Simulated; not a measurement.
CuSi$_{6}$ (slab)

Input

```
crystal:
  lattice:
    - [3.8675355481, 0.0, 0.0]
    - [0.0, 5.4695212251, 0.0]
    - [0.0, 0.0, 20.7238421839]
  atoms:
    - { symbol: Si, position: [0.5, 0.0, 0.1930144017] }
    - { symbol: Si, position: [0.0, 0.25, 0.1930144017] }
    - { symbol: Si, position: [0.0, 0.5024402177, 0.2841169889] }
    - { symbol: Si, position: [0.5, 0.7475597823, 0.2841169889] }
    - { symbol: Si, position: [0.5, 0.0098635002, 0.3727031945] }
    - { symbol: Si, position: [0.0, 0.2401364998, 0.3727031945] }
    - { symbol: Cu, position: [0.625, 0.1348635002, 0.4976800196], spin: 1.0 }
basis:
  ecutwfc: 420
kpoints:
  mp_grid: { grid: [7, 5, 1] }
hamiltonian:
  xc: pbe
  pseudopotentials: { kind: paw, paw: { folder: soft_1 } }
scf:
  occupations: { method: gaussian, width: 0.05 }
output:
  forces: true
  eigenvalues: true
  populations: true
  write_density: true
  write_potential: true
  elf: true
  volumetric_format: npy
magnetization:
  spin_polarized: true
efield:
  axis: 3
  dipole_correction: true
  ramp_width: 0.04
```

Launched as:

```sh
dft run input.yaml --threads 1 --pin off --max-ram 3072MiB --backend cpu --events-out ev --progress --plain --runs-dir out
```

A point of a scan over the structure, not its minimum; not relaxed (largest force 1.6 eV/Å); PAW files of the earlier set (soft_1); the program warned that a starting moment wasn't kept; spin-polarised, but the moments vanished.

Method: DFT PBE, scalar-relativistic, plane waves, PAW.

In a PAW calculation such maps are meaningful between the atoms, not at the nuclei.

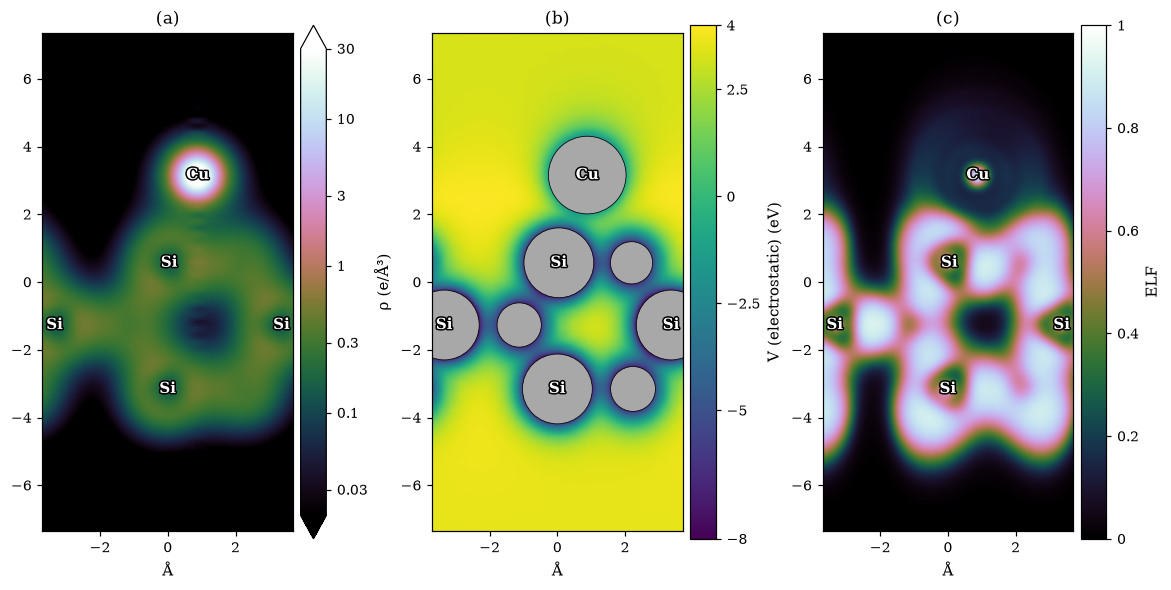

Figure 1. (a) valence pseudo-density; (b) electrostatic potential (local pseudopotential plus Hartree) felt by an electron; (c) ELF on the (11̄0) plane of the calculation cell, a cut from vacuum to vacuum. Grey discs cover the atomic cores in the potential map.

### What do the fields say about this system?

The plane passes through Si and Cu nuclei.
Atoms just off the plane (Si, 0.8 Å away) can leave unmarked features too.
Cu–Si (2.72 Å): ρ is about 0.24 e/Å³ halfway; the ELF peaks at about 0.70 in the valence shell of Si, 1.0 Å from its nucleus, and is about 0.50 at the midpoint.
The density dies away to nearly zero in the vacuum.
The features right at Cu lie inside the PAW spheres, where the map follows smoothed inner orbitals and isn't to be read closely.

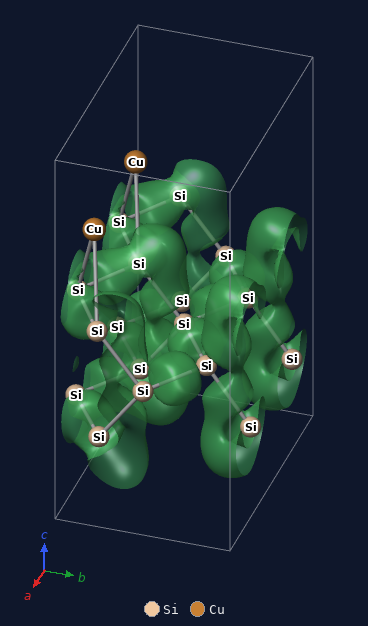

Figure 2. Isosurface of the ELF at 0.7 (green), seen at an oblique angle. Core shells and regions of very low density are left out. Sticks mark near contacts.

### Where are the electrons localised?

The ELF exceeds this value in two regions between bonded Si–Si atoms and channels that run through the cell in one direction, counted in one cell of 7 atoms. Counts are for one cell; the picture repeats the cell along the surface. Along the contacts the grid gives the following. Si–Si (2.31 Å): the ELF peaks at about 0.95 between the atoms.

### Does the calculation make it a metal, or give it a gap?

It is metallic or semimetallic at this level of theory: no gap opens.

Time and hardware: the PBE single point behind this (7 atoms in its input) took 2.9 min on one thread of Arm Neoverse V1, with a peak memory of 0.73 GiB. The host was shared, so the time is rough. The program was a development build.
